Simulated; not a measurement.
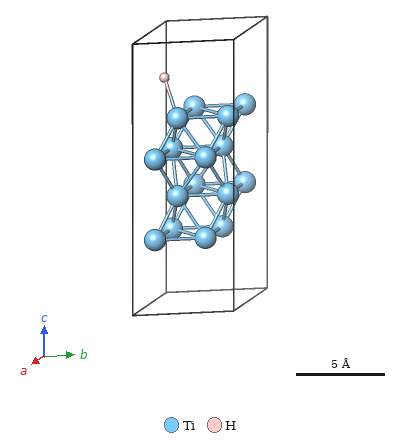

*The structure as given in the input (ball-and-stick view of the cell of the calculation, with the vacuum cut short, seen slightly off an axis).*

## Run report: Ti₁₆H, single-point calculation (part 1 of 2)

System: Ti₁₆H (slab, 17 atoms in the cell).
Method: DFT PBE, scalar-relativistic, plane waves, PAW, PAW set soft_1, spin-polarised.

The structure derives from an entry of the Crystallography Open Database. Figures and captions count atoms from 1; the log counts them from 0 in places.

**The program's output**
```
Engine: dft, aarch64-unknown-linux-gnu
Pseudopotentials: kind: paw
Pseudopotential: Ti, paw, valence charge 12, recommended cutoff 420 eV (normal), [file]
Pseudopotential: H, paw, valence charge 1, recommended cutoff 420 eV (normal), [file]
Functional definition: PBE
  parameter kappa = 0.804
  parameter beta = 0.06672455060314922
  exchange = pbe_x(kappa = kappa, mu = beta*pi^2/3)
  correlation = pbe_c(beta = beta)
Crystal: 17 atoms, lattice volume = 714.853 Å³
Basis set: ecut = 420 eV, 13927 PW (Γ), exchange–correlation on 80×80×320 points (8 copies of the dense FFT grid, shifted against one another)
Bands: 117, of which v1, the nominal top of the filled ones, is band 97 counted from 1 (96 counted from 0)
Symmetry: 2 space group operations
k-points: 13 of 36 (time reversal used)
Non-local potential: Ti, projectors of the file, l = 0: 3, l = 1: 2, l = 2: 3, l = 3: 1
Non-local potential: H, projectors of the file, l = 0: 2, l = 1: 1
PAW form: soft (Blöchl's): semilocal exchange-correlation on the pseudo side does not see the compensation charge
PAW one-centre angular grid: Ti, 590 points (default); XC on 64 Gauss nodes
PAW one-centre angular grid: H, 110 points (default); XC on 64 Gauss nodes
Initial density: superposition of atomic densities (neutral atoms: chi_scale 0, normalization atom)
Starting moments: Σ|m| = 1 μB on 1 of 17 sites
Initial wavefunctions: pseudopotential atomic-orbital guess
Functional: x = pbe(κ = 0.804, μ = 0.2195149727645171), c = pbe(β = 0.06672455060314922)
SCF iter   1: F=—  HF=-40015.418162 eV  |F-HF|=—  |Δ(HF+E_count)|=         —  Δρ=2.95e-2 (↑2.95e-2 ↓2.86e-2)  dr2=2.84e2  dr2_m=4.96e-2  M=0.458 μB ∫|m|=0.857 μB  β_m=0.30  ethr=3.10e-3  p=0.000 e·Å  D=2.19e-6 V/Å  ΔV_dip=-0.00 eV  dr2_dipole=5.85e0  V_vac-E_F(+/−)=7.92/7.92 eV  ⟨swp⟩=9.7  Hψ=13906  notcnv=0
efield: sawtooth ramp at fractional position 0.8350 (placed from the atoms, in the widest stretch of the axis that holds none; the zero of the levels goes with the place), width 0.0400; the density the first Hamiltonian is built on has a dipole p = 0.000 e·Å; the dipole correction subtracts the counter field D = 2.19e-6 V/Å, which shifts the + side's vacuum level by -0.00 eV against the − side's; the planar-averaged density in the ramp window peaks in size at 3.1e-6 e/Å³
preconditioner: auto → LDOS  [metal: Δε(μ)=0.007 eV  Ē_g=2.656 eV  σ=0.100 eV  W_gap=0.04  n_scr=112 (ndim 8)  ℏωp=11.2 eV  f_vac=0.514  D(μ)=25.51/eV (n_scr^D=216)]
spin=Collinear: LDOS preconditioning applied to the charge; magnetization (m = ρ↑ − ρ↓) channel mixes plain (no charge-response kernel on spin).
SCF iter   2: F=—  HF=-40005.935756 eV  |F-HF|=—  |Δ(HF+E_count)|=    9.48e0  Δρ=1.74e-2 (↑1.74e-2 ↓1.67e-2)  dr2=9.09e1  dr2_m=8.38e-2  M=0.089 μB ∫|m|=0.730 μB  β_m=0.30  ethr=3.10e-3  p=-0.086 e·Å  D=-2.18e-2 V/Å  ΔV_dip=0.52 eV  dr2_dipole=2.01e0  V_vac-E_F(+/−)=6.72/6.20 eV  ⟨swp⟩=4.2  Hψ=6520  notcnv=0  defer=122  κ⁻¹=1.0e0(r=1)
SCF iter   3: F=—  HF=-40002.698209 eV  |F-HF|=—  |Δ(HF+E_count)|=    3.24e0  Δρ=8.50e-3 (↑8.50e-3 ↓8.42e-3)  dr2=2.00e1  dr2_m=8.29e-2  M=0.018 μB ∫|m|=0.585 μB  β_m=0.30  ethr=3.10e-3  p=-0.204 e·Å  D=-5.16e-2 V/Å  ΔV_dip=1.23 eV  dr2_dipole=8.76e0  V_vac-E_F(+/−)=5.17/3.93 eV  ⟨swp⟩=6.0  Hψ=8666  notcnv=0  defer=90  κ⁻¹=1.9e-2(r=2)
SCF iter   4: F=—  HF=-40002.714927 eV  |F-HF|=—  |Δ(HF+E_count)|=   1.67e-2  Δρ=7.71e-3 (↑7.62e-3 ↓7.71e-3)  dr2=1.72e1  dr2_m=5.47e-2  M=-0.032 μB ∫|m|=0.551 μB  β_m=0.30  ethr=3.10e-3  p=-0.189 e·Å  D=-4.79e-2 V/Å  ΔV_dip=1.15 eV  dr2_dipole=8.19e0  V_vac-E_F(+/−)=5.28/4.14 eV  ⟨swp⟩=1.0  Hψ=3199  notcnv=0  defer=89  κ⁻¹=1.7e-4(r=3)
SCF iter   5: F=—  HF=-40002.783478 eV  |F-HF|=—  |Δ(HF+E_count)|=   6.86e-2  Δρ=7.57e-3 (↑7.33e-3 ↓7.57e-3)  dr2=1.63e1  dr2_m=3.63e-2  M=-0.070 μB ∫|m|=0.520 μB  β_m=0.30  ethr=3.10e-3  p=-0.190 e·Å  D=-4.81e-2 V/Å  ΔV_dip=1.15 eV  dr2_dipole=7.52e0  V_vac-E_F(+/−)=5.25/4.10 eV  ⟨swp⟩=1.0  Hψ=2928  notcnv=0  defer=89  κ⁻¹=3.2e-5(r=4)
SCF iter   6: F=—  HF=-40002.724568 eV  |F-HF|=—  |Δ(HF+E_count)|=   5.89e-2  Δρ=5.88e-3 (↑5.79e-3 ↓5.88e-3)  dr2=7.49e0  dr2_m=2.68e-2  M=-0.099 μB ∫|m|=0.490 μB  β_m=0.30  ethr=3.10e-3  p=-0.183 e·Å  D=-4.63e-2 V/Å  ΔV_dip=1.11 eV  dr2_dipole=3.89e0  V_vac-E_F(+/−)=5.31/4.20 eV  ⟨swp⟩=1.0  Hψ=2929  notcnv=0  defer=89  κ⁻¹=2.9e-5(r=5)
SCF iter   7: F=—  HF=-40002.795020 eV  |F-HF|=—  |Δ(HF+E_count)|=   7.05e-2  Δρ=4.09e-3 (↑4.09e-3 ↓1.93e-3)  dr2=8.73e-1  dr2_m=2.46e-2  M=-0.129 μB ∫|m|=0.463 μB  β_m=0.30  ethr=3.10e-3  p=-0.139 e·Å  D=-3.52e-2 V/Å  ΔV_dip=0.84 eV  dr2_dipole=3.53e-1  V_vac-E_F(+/−)=5.40/4.56 eV  ⟨swp⟩=2.1  Hψ=3872  notcnv=0  defer=89  κ⁻¹=3.5e-6(r=6)
SCF iter   8: F=—  HF=-40002.793115 eV  |F-HF|=—  |Δ(HF+E_count)|=   1.90e-3  Δρ=3.16e-3 (↑3.16e-3 ↓1.61e-3)  dr2=3.38e-1  dr2_m=1.51e-2  M=-0.173 μB ∫|m|=0.457 μB  β_m=0.30  ethr=4.52e-4  p=-0.133 e·Å  D=-3.37e-2 V/Å  ΔV_dip=0.80 eV  dr2_dipole=1.32e-1  V_vac-E_F(+/−)=5.12/4.32 eV  ⟨swp⟩=2.8  Hψ=4146  notcnv=0  defer=83
Mixer restart at iter 8: flushing history
spin-set hold released at iteration 8 (site moments contracting): the magnetisation degrees of freedom join the quasi-Newton model from the next iteration; the mixer history was flushed
SCF iter   9: F=—  HF=-40002.791362 eV  |F-HF|=—  |Δ(HF+E_count)|=   1.75e-3  Δρ=2.24e-3 (↑2.24e-3 ↓1.37e-3)  dr2=1.50e-1  dr2_m=1.06e-2  M=-0.202 μB ∫|m|=0.446 μB  β_m=0.58  ethr=1.75e-4  p=-0.115 e·Å  D=-2.92e-2 V/Å  ΔV_dip=0.70 eV  dr2_dipole=4.68e-2  V_vac-E_F(+/−)=5.04/4.34 eV  ⟨swp⟩=1.9  Hψ=3379  notcnv=0  defer=83
density mixer auto → msr1: a metal under ldos (density of states about μ 3.56 of a free-electron gas's, 112 screened modes)
SCF iter  10: F=—  HF=-40002.814979 eV  |F-HF|=—  |Δ(HF+E_count)|=   2.36e-2  Δρ=7.98e-4 (↑6.10e-4 ↓7.98e-4)  dr2=1.40e-2  dr2_m=2.16e-3  M=-0.284 μB ∫|m|=0.448 μB  β_m=0.79  ethr=7.78e-5  p=-0.085 e·Å  D=-2.15e-2 V/Å  ΔV_dip=0.51 eV  dr2_dipole=1.04e-3  V_vac-E_F(+/−)=4.93/4.41 eV  ⟨swp⟩=2.6  Hψ=4011  notcnv=0  defer=83
SCF iter  11: F=—  HF=-40002.823233 eV  |F-HF|=—  |Δ(HF+E_count)|=   8.25e-3  Δρ=4.06e-4 (↑2.77e-4 ↓4.06e-4)  dr2=2.26e-3  dr2_m=5.34e-4  M=-0.362 μB ∫|m|=0.490 μB  β_m=0.86  ethr=7.27e-6  p=-0.079 e·Å  D=-2.00e-2 V/Å  ΔV_dip=0.48 eV  dr2_dipole=6.12e-5  V_vac-E_F(+/−)=4.91/4.44 eV  ⟨swp⟩=3.1  Hψ=4527  notcnv=0  defer=83
SCF iter  12: F=—  HF=-40002.825043 eV  |F-HF|=—  |Δ(HF+E_count)|=   1.81e-3  Δρ=2.55e-4 (↑1.99e-4 ↓2.55e-4)  dr2=5.38e-4  dr2_m=2.99e-4  M=-0.449 μB ∫|m|=0.563 μB  β_m=0.93  ethr=1.17e-6  p=-0.076 e·Å  D=-1.92e-2 V/Å  ΔV_dip=0.46 eV  dr2_dipole=1.13e-4  V_vac-E_F(+/−)=4.91/4.45 eV  ⟨swp⟩=3.1  Hψ=4764  notcnv=0  defer=83
SCF iter  13: F=—  HF=-40002.825899 eV  |F-HF|=—  |Δ(HF+E_count)|=   8.56e-4  Δρ=2.40e-4 (↑2.38e-4 ↓2.40e-4)  dr2=1.05e-4  dr2_m=3.65e-4  M=-0.549 μB ∫|m|=0.667 μB  β_m=0.53  ethr=2.79e-7  p=-0.074 e·Å  D=-1.88e-2 V/Å  ΔV_dip=0.45 eV  dr2_dipole=2.84e-5  V_vac-E_F(+/−)=4.90/4.46 eV  ⟨swp⟩=3.2  Hψ=5172  notcnv=0  defer=83
SCF iter  14: F=-40002.828383 eV  HF=-40002.828078 eV  |F-HF|=3.05e-4  |Δ(HF+E_count)|=   2.18e-3  Δρ=3.20e-4 (↑3.20e-4 ↓3.09e-4)  dr2=3.15e-4  dr2_m=6.01e-4  M=-0.775 μB ∫|m|=0.920 μB  β_m=0.42  ethr=5.42e-8  p=-0.073 e·Å  D=-1.85e-2 V/Å  ΔV_dip=0.44 eV  dr2_dipole=8.87e-6  V_vac-E_F(+/−)=4.90/4.46 eV  ⟨swp⟩=4.8  Hψ=7020  notcnv=0  defer=83
SCF iter  15: F=-40002.831557 eV  HF=-40002.831127 eV  |F-HF|=4.30e-4  |Δ(HF+E_count)|=   3.05e-3  Δρ=3.99e-4 (↑3.64e-4 ↓3.99e-4)  dr2=4.91e-4  dr2_m=9.34e-4  M=-1.086 μB ∫|m|=1.271 μB  β_m=0.66  ethr=5.42e-8  p=-0.072 e·Å  D=-1.83e-2 V/Å  ΔV_dip=0.44 eV  dr2_dipole=7.62e-5  V_vac-E_F(+/−)=4.90/4.46 eV  ⟨swp⟩=5.2  Hψ=7295  notcnv=0  defer=83
SCF iter  16: F=-40002.838208 eV  HF=-40002.837506 eV  |F-HF|=7.02e-4  |Δ(HF+E_count)|=   6.38e-3  Δρ=5.05e-4 (↑4.39e-4 ↓5.05e-4)  dr2=9.82e-4  dr2_m=1.39e-3  M=-1.697 μB ∫|m|=1.971 μB  β_m=0.94  ethr=5.42e-8  p=-0.071 e·Å  D=-1.79e-2 V/Å  ΔV_dip=0.43 eV  dr2_dipole=5.60e-5  V_vac-E_F(+/−)=4.89/4.46 eV  ⟨swp⟩=6.1  Hψ=7990  notcnv=0  defer=83
SCF iter  17: F=-40002.840283 eV  HF=-40002.840650 eV  |F-HF|=3.67e-4  |Δ(HF+E_count)|=   3.14e-3  Δρ=5.05e-4 (↑5.05e-4 ↓4.79e-4)  dr2=1.50e-3  dr2_m=1.48e-3  M=-1.898 μB ∫|m|=2.219 μB  β_m=0.49  ethr=5.42e-8  p=-0.074 e·Å  D=-1.86e-2 V/Å  ΔV_dip=0.44 eV  dr2_dipole=3.22e-4  V_vac-E_F(+/−)=4.90/4.46 eV  ⟨swp⟩=4.6  Hψ=7600  notcnv=0  defer=83
SCF iter  18: F=-40002.843204 eV  HF=-40002.848277 eV  |F-HF|=5.07e-3  |Δ(HF+E_count)|=   7.63e-3  Δρ=6.10e-4 (↑4.99e-4 ↓6.10e-4)  dr2=4.78e-3  dr2_m=1.94e-3  M=-2.603 μB ∫|m|=3.044 μB  β_m=0.99  ethr=5.42e-8  p=-0.073 e·Å  D=-1.85e-2 V/Å  ΔV_dip=0.44 eV  dr2_dipole=2.24e-3  V_vac-E_F(+/−)=4.90/4.46 eV  ⟨swp⟩=6.1  Hψ=8138  notcnv=0  defer=83
SCF iter  19: F=-40002.840955 eV  HF=-40002.851832 eV  |F-HF|=1.09e-2  |Δ(HF+E_count)|=   3.56e-3  Δρ=6.67e-4 (↑5.30e-4 ↓6.67e-4)  dr2=8.73e-3  dr2_m=2.24e-3  M=-2.784 μB ∫|m|=3.262 μB  β_m=0.99  ethr=5.42e-8  p=-0.075 e·Å  D=-1.90e-2 V/Å  ΔV_dip=0.45 eV  dr2_dipole=4.35e-3  V_vac-E_F(+/−)=4.91/4.45 eV  ⟨swp⟩=4.6  Hψ=7556  notcnv=0  defer=84  recentre
SCF iter  20: F=-40002.817936 eV  HF=-40002.845081 eV  |F-HF|=2.71e-2  |Δ(HF+E_count)|=   6.75e-3  Δρ=1.09e-3 (↑8.11e-4 ↓1.09e-3)  dr2=2.29e-2  dr2_m=5.59e-3  M=-3.460 μB ∫|m|=4.101 μB  β_m=0.99  ethr=5.42e-8  p=-0.071 e·Å  D=-1.79e-2 V/Å  ΔV_dip=0.43 eV  dr2_dipole=1.09e-2  V_vac-E_F(+/−)=4.89/4.46 eV  ⟨swp⟩=6.7  Hψ=10194  notcnv=0  defer=81  recentre
SCF iter  21: F=-40002.832647 eV  HF=-40002.847839 eV  |F-HF|=1.52e-2  |Δ(HF+E_count)|=   2.76e-3  Δρ=1.05e-3 (↑7.65e-4 ↓1.05e-3)  dr2=1.48e-2  dr2_m=5.11e-3  M=-3.455 μB ∫|m|=4.082 μB  β_m=0.99  ethr=5.42e-8  p=-0.071 e·Å  D=-1.79e-2 V/Å  ΔV_dip=0.43 eV  dr2_dipole=6.27e-3  V_vac-E_F(+/−)=4.89/4.46 eV  ⟨swp⟩=3.7  Hψ=6181  notcnv=0  defer=81  recentre
SCF iter  22: F=-40002.856284 eV  HF=-40002.856223 eV  |F-HF|=6.10e-5  |Δ(HF+E_count)|=   8.38e-3  Δρ=6.79e-4 (↑6.75e-4 ↓6.79e-4)  dr2=2.52e-3  dr2_m=2.69e-3  M=-3.000 μB ∫|m|=3.474 μB  β_m=0.94  ethr=5.42e-8  p=-0.076 e·Å  D=-1.92e-2 V/Å  ΔV_dip=0.46 eV  dr2_dipole=4.34e-5  V_vac-E_F(+/−)=4.91/4.45 eV  ⟨swp⟩=6.8  Hψ=9304  notcnv=0  defer=81
SCF iter  23: F=-40002.866442 eV  HF=-40002.864824 eV  |F-HF|=1.62e-3  |Δ(HF+E_count)|=   8.60e-3  Δρ=7.55e-4 (↑6.39e-4 ↓7.55e-4)  dr2=1.09e-3  dr2_m=3.10e-3  M=-3.483 μB ∫|m|=4.047 μB  β_m=0.97  ethr=5.42e-8  p=-0.076 e·Å  D=-1.92e-2 V/Å  ΔV_dip=0.46 eV  dr2_dipole=1.84e-4  V_vac-E_F(+/−)=4.90/4.44 eV  ⟨swp⟩=5.2  Hψ=7917  notcnv=0  defer=77
SCF iter  24: F=-40002.883684 eV  HF=-40002.881560 eV  |F-HF|=2.12e-3  |Δ(HF+E_count)|=   1.67e-2  Δρ=6.97e-4 (↑6.49e-4 ↓6.97e-4)  dr2=9.70e-4  dr2_m=2.86e-3  M=-4.293 μB ∫|m|=5.006 μB  β_m=0.99  ethr=5.42e-8  p=-0.079 e·Å  D=-2.00e-2 V/Å  ΔV_dip=0.48 eV  dr2_dipole=1.52e-4  V_vac-E_F(+/−)=4.90/4.42 eV  ⟨swp⟩=6.0  Hψ=7998  notcnv=0  defer=77
SCF iter  25: F=-40002.884953 eV  HF=-40002.883767 eV  |F-HF|=1.19e-3  |Δ(HF+E_count)|=   2.21e-3  Δρ=7.30e-4 (↑7.30e-4 ↓6.78e-4)  dr2=1.29e-3  dr2_m=3.13e-3  M=-4.173 μB ∫|m|=4.847 μB  β_m=0.34  ethr=5.42e-8  p=-0.085 e·Å  D=-2.15e-2 V/Å  ΔV_dip=0.51 eV  dr2_dipole=3.78e-4  V_vac-E_F(+/−)=4.90/4.39 eV  ⟨swp⟩=5.1  Hψ=7727  notcnv=0  defer=77
SCF iter  26: F=-40002.887035 eV  HF=-40002.898207 eV  |F-HF|=1.12e-2  |Δ(HF+E_count)|=   1.44e-2  Δρ=7.36e-4 (↑7.36e-4 ↓4.51e-4)  dr2=1.02e-2  dr2_m=1.98e-3  M=-4.570 μB ∫|m|=5.329 μB  β_m=1.00  ethr=5.42e-8  p=-0.094 e·Å  D=-2.39e-2 V/Å  ΔV_dip=0.57 eV  dr2_dipole=3.77e-3  V_vac-E_F(+/−)=4.89/4.32 eV  ⟨swp⟩=6.0  Hψ=8316  notcnv=0  defer=79
SCF iter  27: F=-40002.502731 eV  HF=-40002.907777 eV  |F-HF|=4.05e-1  |Δ(HF+E_count)|=   9.57e-3  Δρ=1.01e-3 (↑8.15e-4 ↓1.01e-3)  dr2=2.80e-1  dr2_m=2.28e-3  M=-5.677 μB ∫|m|=6.780 μB  β_m=1.00  ethr=5.42e-8  p=-0.103 e·Å  D=-2.62e-2 V/Å  ΔV_dip=0.63 eV  dr2_dipole=1.34e-1  V_vac-E_F(+/−)=4.88/4.25 eV  ⟨swp⟩=6.8  Hψ=9156  notcnv=0  defer=83  recentre
SCF iter  28: F=-40002.902385 eV  HF=-40002.902011 eV  |F-HF|=3.75e-4  |Δ(HF+E_count)|=   5.77e-3  Δρ=5.84e-4 (↑4.12e-4 ↓5.84e-4)  dr2=1.21e-3  dr2_m=1.46e-3  M=-4.721 μB ∫|m|=5.498 μB  β_m=1.00  ethr=5.42e-8  p=-0.096 e·Å  D=-2.43e-2 V/Å  ΔV_dip=0.58 eV  dr2_dipole=1.45e-5  V_vac-E_F(+/−)=4.90/4.32 eV  ⟨swp⟩=6.2  Hψ=9040  notcnv=0  defer=85
SCF iter  29: F=-40002.898878 eV  HF=-40002.906489 eV  |F-HF|=7.61e-3  |Δ(HF+E_count)|=   4.48e-3  Δρ=3.81e-4 (↑3.81e-4 ↓2.42e-4)  dr2=5.80e-3  dr2_m=4.49e-4  M=-4.927 μB ∫|m|=5.766 μB  β_m=1.00  ethr=5.42e-8  p=-0.100 e·Å  D=-2.53e-2 V/Å  ΔV_dip=0.61 eV  dr2_dipole=2.56e-3  V_vac-E_F(+/−)=4.89/4.29 eV  ⟨swp⟩=4.9  Hψ=7368  notcnv=0  defer=87  recentre
SCF iter  30: F=-40002.906760 eV  HF=-40002.907905 eV  |F-HF|=1.14e-3  |Δ(HF+E_count)|=   1.42e-3  Δρ=2.50e-4 (↑2.05e-4 ↓2.50e-4)  dr2=1.24e-3  dr2_m=2.29e-4  M=-5.044 μB ∫|m|=5.935 μB  β_m=0.90  ethr=5.42e-8  p=-0.103 e·Å  D=-2.60e-2 V/Å  ΔV_dip=0.62 eV  dr2_dipole=2.81e-4  V_vac-E_F(+/−)=4.90/4.27 eV  ⟨swp⟩=4.2  Hψ=6854  notcnv=0  defer=87
SCF iter  31: F=-40002.906402 eV  HF=-40002.908493 eV  |F-HF|=2.09e-3  |Δ(HF+E_count)|=   5.88e-4  Δρ=1.14e-4 (↑1.14e-4 ↓1.14e-4)  dr2=1.48e-3  dr2_m=4.29e-5  M=-5.159 μB ∫|m|=6.105 μB  β_m=0.86  ethr=5.42e-8  p=-0.106 e·Å  D=-2.68e-2 V/Å  ΔV_dip=0.64 eV  dr2_dipole=7.15e-4  V_vac-E_F(+/−)=4.89/4.25 eV  ⟨swp⟩=4.4  Hψ=6816  notcnv=0  defer=87
SCF iter  32: F=-40002.908410 eV  HF=-40002.908502 eV  |F-HF|=9.23e-5  |Δ(HF+E_count)|=   9.23e-6  Δρ=9.10e-5 (↑6.61e-5 ↓9.10e-5)  dr2=1.12e-4  dr2_m=2.90e-5  M=-5.180 μB ∫|m|=6.150 μB  β_m=0.91  ethr=5.42e-8  p=-0.107 e·Å  D=-2.71e-2 V/Å  ΔV_dip=0.65 eV  dr2_dipole=1.64e-5  V_vac-E_F(+/−)=4.89/4.25 eV  ⟨swp⟩=3.1  Hψ=5654  notcnv=0  defer=87
SCF iter  33: F=-40002.907499 eV  HF=-40002.908586 eV  |F-HF|=1.09e-3  |Δ(HF+E_count)|=   8.41e-5  Δρ=8.04e-5 (↑5.47e-5 ↓8.04e-5)  dr2=7.81e-4  dr2_m=1.74e-5  M=-5.163 μB ∫|m|=6.148 μB  β_m=0.91  ethr=5.42e-8  p=-0.106 e·Å  D=-2.69e-2 V/Å  ΔV_dip=0.64 eV  dr2_dipole=3.44e-4  V_vac-E_F(+/−)=4.89/4.25 eV  ⟨swp⟩=3.7  Hψ=6189  notcnv=0  defer=87  recentre
SCF iter  34: F=-40002.908579 eV  HF=-40002.908592 eV  |F-HF|=1.33e-5  |Δ(HF+E_count)|=   5.56e-6  Δρ=5.35e-5 (↑4.13e-5 ↓5.35e-5)  dr2=2.91e-5  dr2_m=1.14e-5  M=-5.181 μB ∫|m|=6.164 μB  β_m=0.92  ethr=5.42e-8  p=-0.107 e·Å  D=-2.70e-2 V/Å  ΔV_dip=0.64 eV  dr2_dipole=1.61e-7  V_vac-E_F(+/−)=4.89/4.25 eV  ⟨swp⟩=3.1  Hψ=5274  notcnv=0  defer=87
SCF iter  35: F=-40002.908613 eV  HF=-40002.908627 eV  |F-HF|=1.36e-5  |Δ(HF+E_count)|=   3.47e-5  Δρ=3.61e-5 (↑2.38e-5 ↓3.61e-5)  dr2=1.68e-5  dr2_m=3.43e-6  M=-5.206 μB ∫|m|=6.212 μB  β_m=0.83  ethr=1.51e-8  p=-0.107 e·Å  D=-2.70e-2 V/Å  ΔV_dip=0.65 eV  dr2_dipole=1.54e-6  V_vac-E_F(+/−)=4.89/4.25 eV  ⟨swp⟩=3.3  Hψ=6461  notcnv=0  defer=87
SCF iter  36: F=-40002.908637 eV  HF=-40002.908640 eV  |F-HF|=3.07e-6  |Δ(HF+E_count)|=   1.35e-5  Δρ=1.24e-5 (↑8.69e-6 ↓1.24e-5)  dr2=3.96e-6  dr2_m=3.83e-7  M=-5.213 μB ∫|m|=6.231 μB  β_m=0.75  ethr=8.71e-9  p=-0.106 e·Å  D=-2.69e-2 V/Å  ΔV_dip=0.64 eV  dr2_dipole=3.80e-7  V_vac-E_F(+/−)=4.89/4.25 eV  ⟨swp⟩=3.5  Hψ=5932  notcnv=0  defer=87
SCF iter  37: F=-40002.908641 eV  HF=-40002.908641 eV  |F-HF|=3.53e-7  |Δ(HF+E_count)|=   6.93e-7  Δρ=6.24e-6 (↑5.75e-6 ↓6.24e-6)  dr2=1.63e-7  dr2_m=2.21e-7  M=-5.213 μB ∫|m|=6.232 μB  β_m=0.88  ethr=2.05e-9  p=-0.106 e·Å  D=-2.69e-2 V/Å  ΔV_dip=0.64 eV  dr2_dipole=1.82e-8  V_vac-E_F(+/−)=4.89/4.25 eV  ⟨swp⟩=3.7  Hψ=5653  notcnv=0  defer=87
SCF iter  38: F=-40002.908642 eV  HF=-40002.908642 eV  |F-HF|=1.18e-8  |Δ(HF+E_count)|=   8.85e-7  Δρ=3.84e-6 (↑3.84e-6 ↓3.70e-6)  dr2=1.51e-7  dr2_m=7.80e-8  M=-5.214 μB ∫|m|=6.233 μB  β_m=0.94  ethr=5.18e-11  p=-0.106 e·Å  D=-2.69e-2 V/Å  ΔV_dip=0.64 eV  dr2_dipole=1.03e-8  V_vac-E_F(+/−)=4.89/4.25 eV  ⟨swp⟩=21.5  Hψ=15587  notcnv=0
SCF iter  39: F=-40002.908642 eV  HF=-40002.908642 eV  |F-HF|=3.02e-9  |Δ(HF+E_count)|=   3.10e-7  Δρ=2.27e-6 (↑1.59e-6 ↓2.27e-6)  dr2=4.96e-8  dr2_m=1.76e-8  M=-5.216 μB ∫|m|=6.235 μB  β_m=0.97  ethr=5.18e-11  p=-0.106 e·Å  D=-2.69e-2 V/Å  ΔV_dip=0.64 eV  dr2_dipole=2.39e-9  V_vac-E_F(+/−)=4.89/4.25 eV  ⟨swp⟩=2.5  Hψ=11975  notcnv=0
```

Cost: the PBE single point behind this (17 atoms in its input) took 8.1 min on 4 threads of Arm Neoverse N1, with a peak memory of 2.7 GiB. Command: `dft run input.yaml --threads 4 --pin off --max-ram 12288MiB --backend cpu --events-out ev --progress --plain --runs-dir out`. The host was shared, and the program was a development build.
